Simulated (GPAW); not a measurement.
# Optical response of AgCl (Chlorargyrite)

Wanted: where AgCl (Chlorargyrite) starts to absorb, how strongly, and its refractive index. The cell comes from an older database entry, whose edges can differ from later determinations, mostly by under a per cent.

Main program and level: GPAW 26.7.0; DFT, PBE, plane-wave PAW (GPAW data sets), scalar-relativistic, RPA, optical limit.

The database entry behind the starting cell differs from later determinations by our own check (an axis about 1.4 % short against later determinations), so it need not match the best structure at ambient conditions.

### Step 1. The starting structure

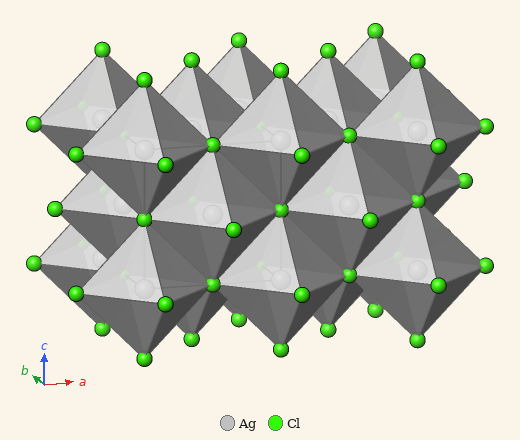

The cell as given, slightly off an axis (silver light grey, chlorine green). 2×1×1 cells are drawn. This picture shows the conventional cell, with its axes. Some periodic images of atoms are drawn too.

### Step 2. Ground state

The self-consistent density comes first; it also tells whether there is a gap, which decides the occupations and the need for a Drude term.

This step: DFT, PBE, plane-wave PAW (GPAW data sets), scalar-relativistic, ground state (GPAW 26.7.0).

Input file gs.py:

```python
from ase import Atoms
from ase.dft.bandgap import bandgap
from gpaw import GPAW, PW, FermiDirac

atoms = Atoms(['Ag', 'Cl'],
              cell=[[0.000000000000, 2.735000000000, 2.735000000000],
                    [2.735000000000, 0.000000000000, 2.735000000000],
                    [2.735000000000, 2.735000000000, 0.000000000000]],
              scaled_positions=[[0.000000000000, 0.000000000000, 0.000000000000],
                                [0.500000000000, 0.500000000000, 0.500000000000]],
              pbc=[True, True, True])
atoms.calc = GPAW(mode=PW(500), xc='PBE', kpts={'size': (7, 7, 7), 'gamma': True},
                  occupations=FermiDirac(0.05), maxiter=150, txt='gs.txt')
print('energy (eV)', atoms.get_potential_energy())
print('Fermi level (eV)', atoms.calc.get_fermi_level())
print('valence electrons', atoms.calc.get_number_of_electrons())
print('gap (eV)', bandgap(atoms.calc, output=None)[0])
print('direct gap (eV)', bandgap(atoms.calc, direct=True, output=None)[0])
atoms.calc.write('gs.gpw')
```

Launch:

```
> OMP_NUM_THREADS=1 python gs.py
```

Numbers of over 12 decimals in the logs are rounded to 6 here.

The log of the run:

```text
__  _  _
 | _ |_)|_||  |
 |__||  | ||/\| - 26.7.0

Versions:
  Python: 3.12.14
  ASE:    3.29.0
  Numpy:  2.5.5
  Scipy:  1.18.1
  Libxc:  7.0.0

Input parameters:
  mode=PW(ecut=500.0),
  kpts=MonkhorstPack(size=(7, 7, 7), gamma=True),
  maxiter=150,
  occupations=Occupations(name='fermi-dirac', width=0.05, fixmagmom=False),
  xc=XC(name='PBE')

Diagonalizing LCAO Hamiltonian
Converting LCAO to pw mode

                Cl

       Ag

Atoms  # Å, Bohr magnetons
|   | symbol |        x |        y |        z |    initial magnetic moments |
| 0 |     Ag | 0.000000 | 0.000000 | 0.000000 | ( 0.0000,  0.0000,  0.0000) |
| 1 |     Cl | 2.735000 | 2.735000 | 2.735000 | ( 0.0000,  0.0000,  0.0000) |

Unit cell  # Å
| periodic |        x |        y |        z |  lengths |    angles |
|      yes | 0.000000 | 2.735000 | 2.735000 | 3.867874 | 60.000000 |
|      yes | 2.735000 | 0.000000 | 2.735000 | 3.867874 | 60.000000 |
|      yes | 2.735000 | 2.735000 | 0.000000 | 3.867874 | 60.000000 |

Number of symmetries: 48
Symmetry operations  # r_c * U_cc + t_c -> r_c
|    | kind |            matrix            |
|  0 |  σ   |  1, 0, 0,  1, 0,-1,  1,-1, 0 |
|  1 |  C2  |  1, 0, 0,  1,-1, 0,  1, 0,-1 |
|  2 |  E   |  1, 0, 0,  0, 1, 0,  0, 0, 1 |
|  3 |  σ   |  1, 0, 0,  0, 0, 1,  0, 1, 0 |
|  4 |  C4  |  1, 0,-1,  1, 0, 0,  1,-1, 0 |
|  5 |  S6  |  1, 0,-1,  1,-1, 0,  1, 0, 0 |
|  6 |  σ   |  1, 0,-1,  0, 1,-1,  0, 0,-1 |
|  7 |  C3  |  1, 0,-1,  0, 0,-1,  0, 1,-1 |
|  8 |  S6  |  1,-1, 0,  1, 0, 0,  1, 0,-1 |
|  9 |  C4  |  1,-1, 0,  1, 0,-1,  1, 0, 0 |
| 10 |  C3  |  1,-1, 0,  0,-1, 1,  0,-1, 0 |
| 11 |  σ   |  1,-1, 0,  0,-1, 0,  0,-1, 1 |
| 12 |  σ   |  0, 1, 0,  1, 0, 0,  0, 0, 1 |
| 13 |  C4  |  0, 1, 0,  0, 1,-1, -1, 1, 0 |
| 14 |  C3  |  0, 1, 0,  0, 0, 1,  1, 0, 0 |
| 15 |  S6  |  0, 1, 0, -1, 1, 0,  0, 1,-1 |
| 16 |  C2  |  0, 1,-1,  1, 0,-1,  0, 0,-1 |
| 17 |  σ   |  0, 1,-1,  0, 1, 0, -1, 1, 0 |
| 18 |  S4  |  0, 1,-1,  0, 0,-1,  1, 0,-1 |
| 19 |  C4  |  0, 1,-1, -1, 1, 0,  0, 1, 0 |
| 20 |  C3  |  0, 0, 1,  1, 0, 0,  0, 1, 0 |
| 21 |  σ   |  0, 0, 1,  0, 1, 0,  1, 0, 0 |
| 22 |  S6  |  0, 0, 1,  0,-1, 1, -1, 0, 1 |
| 23 |  C4  |  0, 0, 1, -1, 0, 1,  0,-1, 1 |
| 24 |  S4  |  0, 0,-1,  1, 0,-1,  0, 1,-1 |
| 25 |  C3  |  0, 0,-1,  0, 1,-1,  1, 0,-1 |
| 26 |  C2  |  0, 0,-1,  0,-1, 0, -1, 0, 0 |
| 27 |  S6  |  0, 0,-1, -1, 0, 0,  0,-1, 0 |
| 28 |  S4  |  0,-1, 1,  1,-1, 0,  0,-1, 0 |
| 29 |  C4  |  0,-1, 1,  0, 0, 1, -1, 0, 1 |
| 30 |  C2  |  0,-1, 1,  0,-1, 0,  1,-1, 0 |
| 31 |  σ   |  0,-1, 1, -1, 0, 1,  0, 0, 1 |
| 32 |  C3  |  0,-1, 0,  1,-1, 0,  0,-1, 1 |
| 33 |  S6  |  0,-1, 0,  0, 0,-1, -1, 0, 0 |
| 34 |  S4  |  0,-1, 0,  0,-1, 1,  1,-1, 0 |
| 35 |  C2  |  0,-1, 0, -1, 0, 0,  0, 0,-1 |
| 36 |  C2  | -1, 1, 0,  0, 1, 0,  0, 1,-1 |
| 37 |  S6  | -1, 1, 0,  0, 1,-1,  0, 1, 0 |
| 38 |  S4  | -1, 1, 0, -1, 0, 1, -1, 0, 0 |
| 39 |  C3  | -1, 1, 0, -1, 0, 0, -1, 0, 1 |
| 40 |  S6  | -1, 0, 1,  0, 0, 1,  0,-1, 1 |
| 41 |  C2  | -1, 0, 1,  0,-1, 1,  0, 0, 1 |
| 42 |  C3  | -1, 0, 1, -1, 1, 0, -1, 0, 0 |
| 43 |  S4  | -1, 0, 1, -1, 0, 0, -1, 1, 0 |
| 44 |  C2  | -1, 0, 0,  0, 0,-1,  0,-1, 0 |
| 45 |  i   | -1, 0, 0,  0,-1, 0,  0, 0,-1 |
| 46 |  σ   | -1, 0, 0, -1, 1, 0, -1, 0, 1 |
| 47 |  C2  | -1, 0, 0, -1, 0, 1, -1, 1, 0 |

BZ-sampling:
  Number of BZ points: 343
  Number of IBZ points: 20

  Monkhorst-Pack size: [7, 7, 7]
  Monkhorst-Pack shift: [0, 0, 0]

K-points  # in reciprocal-cell coordinates
|     |                                coordinates |     weight |
|   0 | (  0.00000000,   0.00000000,   0.00000000) | 0.00291545 |
|   1 | (  0.14285714,   0.14285714,   0.00000000) | 0.01749271 |
|   2 | (  0.14285714,   0.14285714,   0.14285714) | 0.02332362 |
|   3 | (  0.28571429,   0.14285714,   0.14285714) | 0.03498542 |
|   4 | (  0.28571429,   0.28571429,   0.00000000) | 0.01749271 |
|   5 | (  0.28571429,   0.28571429,   0.14285714) | 0.06997085 |
|   6 | (  0.28571429,   0.28571429,   0.28571429) | 0.02332362 |
|   7 | (  0.42857143,  -0.28571429,  -0.28571429) | 0.03498542 |
|   8 | (  0.42857143,   0.28571429,  -0.42857143) | 0.13994169 |
|   9 | (  0.42857143,   0.28571429,  -0.28571429) | 0.06997085 |
| ... |                                            |            |
|  19 | (  0.42857143,   0.42857143,   0.42857143) | 0.02332362 |

Plane wave coefficients: 1051
Cutoff: 500.0 eV

Spin-components: 1 (collinear spins)
Bands:           16
Projectors:      11
Spin-degeneracy: 2
Datatype:        complex128

Parallelization:
  kpt:    1
  domain: 1
  band:   1

Density:
  Valence electrons: 24.0
  Components: 1
  Grid points: [20 20 20]
  Charge: 0.0  # |e|

Potential:
  Grid points: [20 20 20]

species:
  Ag:
    name:    Silver
    id:
    Z:       47.0
    valence: 17
    core:    30
    charge:  0.0  # [|e|]
    compensation charges:
      type: gauss
      rc: 0.40  # [Å]
      lmax: 2
    cutoffs:
      filter: 2.35  # [Å]
      core: 2.19  # [Å]
    projectors
    | kind |    occ | energy [eV] | rcut [Å] |
    |   5s |  1.000 |      -4.401 |    1.286 |
    |   4p |  6.000 |     -58.577 |    1.328 |
    |   5p |  0.000 |      -0.738 |    1.328 |
    |   4d | 10.000 |      -7.446 |    1.180 |
    |    s |        |      22.811 |    1.286 |
    |    d |        |      19.766 |    1.180 |

    Using partial waves for Ag as LCAO basis

  Cl:
    name:    Chlorine
    id:
    Z:       17.0
    valence: 7
    core:    10
    charge:  0.0  # [|e|]
    compensation charges:
      type: gauss
      rc: 0.25  # [Å]
      lmax: 2
    cutoffs:
      filter: 1.40  # [Å]
      core: 1.49  # [Å]
    projectors
    | kind |    occ | energy [eV] | rcut [Å] |
    |   3s |  2.000 |     -20.689 |    0.794 |
    |   3p |  5.000 |      -8.594 |    0.794 |
    |    s |        |       6.523 |    0.794 |
    |    p |        |      18.617 |    0.794 |
    |    d |        |       0.000 |    0.794 |

    Using partial waves for Cl as LCAO basis

Reference energy: -157152.775749  # eV

eigensolver:
  PPCG
  Converge bands: occupied
  niter=2

density mixing:
  MSR1-Mixer
  Pratt-step length: 0.05
  Maximum mixing coefficient: 0.75
  Old densities: 10
  SVD Regularization: 0.005
  Good broyden scale: 1.0
  Trust region scale: 1.0
  Backstep threshold: 4.0
  History deletion threshold: 6.0
  Fourier metric: weight=20.0, sigma=0.015

occupation numbers:
  Fermi-Dirac:
    width: 0.0500  # eV

poisson solver:
  ecut: 4000.0  # eV

xc functional:
  name: PBE with 2 nearest neighbor stencil

convergence criteria:
- Maximum [total energy] change in last 3 cyles: 0.0005 eV / valence electron
- Maximum integral of absolute [dens]ity change: 0.0001 electrons / valence electron
- Maximum integral of absolute [eigenst]ate change: 4e-08 eV^2 / valence electron
maximum number of iterations: 150

SCF iterations
|iter     |      energy | eigst |  dens |
|iter:   1||   -5.602673 | -0.50 |       |
|iter:   2||   -5.575343 | -2.10 | -1.54 |
|iter:   3||   -5.455558 | -1.85 | -1.58 |
|iter:   4||   -5.454880 | -3.60 | -2.07 |
|iter:   5||   -5.454779c| -4.05 | -2.51 |
|iter:   6||   -5.454801c| -5.46 | -3.15 |
|iter:   7||   -5.454807c| -6.75 | -3.75 |
|iter:   8||   -5.454807c| -7.93c| -4.49c|

Converged in 8 steps
SCF loop duration: 3.381 s (0.423 s/step)
Energy contributions relative to reference atoms: (reference = -157152.775749)

Energy contributions:
  Kinetic:          13.442276
  Coulomb:         -12.477602
  Zero:              0.027465
  External:          0.000000
  Xc:               -6.446944
  Entropy:          -0.000002
  Spinorbit:         0.000000
  ----------------------------
  Free energy:      -5.454808
  Extrapolated:     -5.454807

dipole moment: (-16.666937, -16.666937, -16.666937)  # |e|*Ang

Fermi level: 5.074
Eigenvalues  # (at kpt = [0.000, 0.000, 0.000])
| band index |      eig [eV] | occ [0-2] |
|          0 |       -48.810 |     2.000 |
|        ... |               |           |
|          4 |         1.962 |     2.000 |
|          5 |         1.962 |     2.000 |
|          6 |         1.962 |     2.000 |
|          7 |         2.007 |     2.000 |
|          8 |         2.007 |     2.000 |
|          9 |         2.064 |     2.000 |
|         10 |         2.064 |     2.000 |
|         11 |         2.064 |     2.000 |
|         12 |         5.466 |     0.001 |
|         13 |        15.253 |     0.000 |
|         14 |        15.253 |     0.000 |
|         15 |        15.253 |     0.000 |

Gap: 0.965 eV
Transition (v -> c):
  (s=0, k=19, n=11, [0.43, 0.43, 0.43]) -> (s=0, k=0, n=12, [0.00, 0.00, 0.00])
Direct/indirect transitions are different
Direct gap: 3.373 eV
Transition at: (s=0, k=2, n=11, [0.14, 0.14, 0.14])

--- standard output ---
energy (eV) -5.454807
Fermi level (eV) 5.073821
valence electrons 24.0
gap (eV) 0.965006
direct gap (eV) 3.373004
```

Elapsed: 4.8 s, on 1 thread of Arm Neoverse V2, shared host; peak memory 0.13 GiB.

Numbers from this step:

- energy: -5.455 eV
- Fermi energy: 5.074 eV
- gap on the k-mesh: 0.9650 eV
- direct gap on the mesh: 3.373 eV
- electrons: 24

There is a gap, 0.97 eV on this mesh (points off the mesh can give less), so no carriers' term is needed.

### Step 3. Bands for the response

At the fixed density, many empty bands are solved on the mesh of the response, since the spectrum sums over them.

This step: DFT, PBE, plane-wave PAW (GPAW data sets), scalar-relativistic, bands at fixed density (GPAW 26.7.0).

Input file nscf.py:

```python
from ase.dft.bandgap import bandgap
from gpaw import GPAW, FermiDirac

calc = GPAW('gs.gpw').fixed_density(kpts={'size': (11, 11, 11), 'gamma': True}, nbands=39, convergence={'bands': 33},
                                    occupations=FermiDirac(0.001), txt='nscf.txt')
print('gap (eV)', bandgap(calc, output=None)[0])
print('direct gap (eV)', bandgap(calc, direct=True, output=None)[0])
print('top band over the Fermi level (eV)', min(calc.get_eigenvalues(kpt=k)[32] for k in range(len(calc.get_ibz_k_points()))) - calc.get_fermi_level())
calc.write('full.gpw', mode='all')
```

Launch:

```
> OMP_NUM_THREADS=1 python nscf.py
```

The log of the run:

```text
Diagonalizing LCAO Hamiltonian
Converting LCAO to pw mode
convergence criteria:
- Maximum integral of absolute [eigenst]ate change: 4e-08 eV^2 / valence electron
maximum number of iterations: 150

SCF iterations
|iter     |      energy | eigst |  dens |
|iter:   1||             | +3.27 |       |
|iter:   2||             | +1.59 |       |
|iter:   3||             | +0.45 |       |
|iter:   4||             | -0.62 |       |
|iter:   5||             | -1.61 |       |
|iter:   6||             | -2.56 |       |
|iter:   7||             | -3.53 |       |
|iter:   8||             | -4.42 |       |
|iter:   9||             | -5.36 |       |
|iter:  10||             | -6.23 |       |
|iter:  11||             | -7.05 |       |
|iter:  12||             | -7.52c|       |
SCF steps: 12
  __  _  _
 | _ |_)|_||  |
 |__||  | ||/\| - 26.7.0

Versions:
  Python: 3.12.14
  ASE:    3.29.0
  Numpy:  2.5.5
  Scipy:  1.18.1
  Libxc:  7.0.0

Input parameters:
  mode=PW(ecut=500.0),
  convergence={'bands': 33},
  gpts=array([20, 20, 20]),
  kpts=MonkhorstPack(size=(11, 11, 11), gamma=True),
  maxiter=150,
  nbands=39,
  occupations=Occupations(name='fermi-dirac', width=0.001, fixmagmom=False),
  parallel={},
  xc=XC(name='PBE')

--- standard output ---
gap (eV) 0.916154
direct gap (eV) 3.224438
top band over the Fermi level (eV) 30.150395
```

Wall time 33 s (1 thread); peak memory 0.19 GiB.

Numbers from this step:

* gap on the k-mesh: 0.9162 eV
* direct gap on the mesh: 3.224 eV

### Step 4. Dielectric function, RPA

Local fields let the induced charge screen the field inside the cell, which as a rule lowers ε, most along directions where the density is uneven.

This step: DFT, PBE, plane-wave PAW (GPAW data sets), scalar-relativistic, RPA, optical limit (GPAW 26.7.0).

Input file df.py:

```python
from gpaw.response.df import DielectricFunction

df = DielectricFunction('full.gpw', frequencies={'type': 'nonlinear', 'domega0': 0.03, 'omega2': 8},
                        ecut=50,
                        eta=0.15,
                        nbands=33,
                        txt='df.txt')
for direction in ['x']:
    df.get_dielectric_function(xc='RPA', direction=direction, filename=f'df_{direction}.csv')
```

Launch:

```
> OMP_NUM_THREADS=1 python df.py
```

The log of the run:

```text
Using integrator: PointIntegrator
NonLinearFrequencyDescriptor(from 0.000 to 87.150 eV, 528 points)
Nonperiodic BCs:  [False False False]
Using integrator: PointIntegrator
NonLinearFrequencyDescriptor(from 0.000 to 87.150 eV, 528 points)
Nonperiodic BCs:  [False False False]

Calculating chi0 body with:
    Ground state adapter containing:
    Number of spins: 1
    Number of kpoints: 1331
    Number of irreducible kpoints: 56
    Number of completely occupied states: 12
    Number of partially occupied states: 12

    Linear response parametrization:
    q_c: [0.0, 0.0, 0.0]
    Number of frequency points: 528
    Planewave cutoff: 50.0
    Number of bands: 33
    Number of planewaves: 27
    Broadening (eta): 0.15

Integrating chi0 body.

Symmetries of q_c:
    Direct symmetries (Uq -> q): 48
    Indirect symmetries (TUq -> q): 0
In total 48 allowed symmetries.

56 groups of equivalent kpoints. 95.792637% reduction.

Integral kind: spectral function

Calculating chi0 optical extensions with:
    Ground state adapter containing:
    Number of spins: 1
    Number of kpoints: 1331
    Number of irreducible kpoints: 56
    Number of completely occupied states: 12
    Number of partially occupied states: 12

    Linear response parametrization:
    Number of frequency points: 528
    Planewave cutoff: 50.0
    Number of bands: 33
    Number of planewaves: 27
    Broadening (eta): 0.15
Integrating chi0 head and wings.

Symmetries of q_c:
    Direct symmetries (Uq -> q): 48
    Indirect symmetries (TUq -> q): 0
In total 48 allowed symmetries.

56 groups of equivalent kpoints. 95.792637% reduction.

Integral kind: spectral function wings
```

Wall time 5.9 s (1 thread); peak memory 0.24 GiB.

Read-outs, printed or worked out from the files:

- electronic dielectric constant ε∞, mean over x, y and z (by symmetry where fewer were run): 4.903
- main peak of Im epsilon, first axis: 4.742 eV

The Im ε, E ∥ x has structure finer than the step of the table below, so its rows give means over 1 eV, whole bins alone (the curve runs from 0 to 14.0 eV). Peaks (eV: height): 4.7: 7.63, 6.4: 4.52, 8.6: 4.41.

Values under the direct gap are tails of Lorentzian lines. Im ε, E ∥ x against photon energy; means over each step:

| photon energy (eV) | Im ε, E ∥ x |
| --- | --- |
| 1 | 0.0423 |
| 2 | 0.129 |
| 3 | 1.10 |
| 4 | 3.97 |
| 5 | 6.26 |
| 6 | 3.92 |
| 7 | 2.99 |
| 8 | 3.61 |
| 9 | 3.77 |
| 10 | 3.01 |
| 11 | 2.18 |
| 12 | 2.06 |
| 13 | 1.92 |

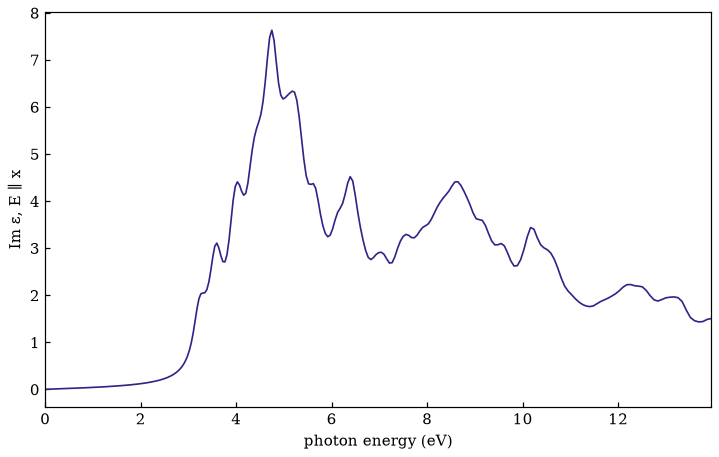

Im ε, E ∥ x, plotted against photon energy.

(Part 1 of 2 ends here.)

[Machine, clock and banner lines and Python warnings are left out of the logs.]

[Logs are printed without paths, hosts, clocks, repeated set-up lines and the standing remarks that a program may print on its own settings, such as how far it seeks lower states.]

[Hosts, paths, dates, database ids (printed as entryN), source tags and the programs' standing remarks are cut or masked in the printed files.]
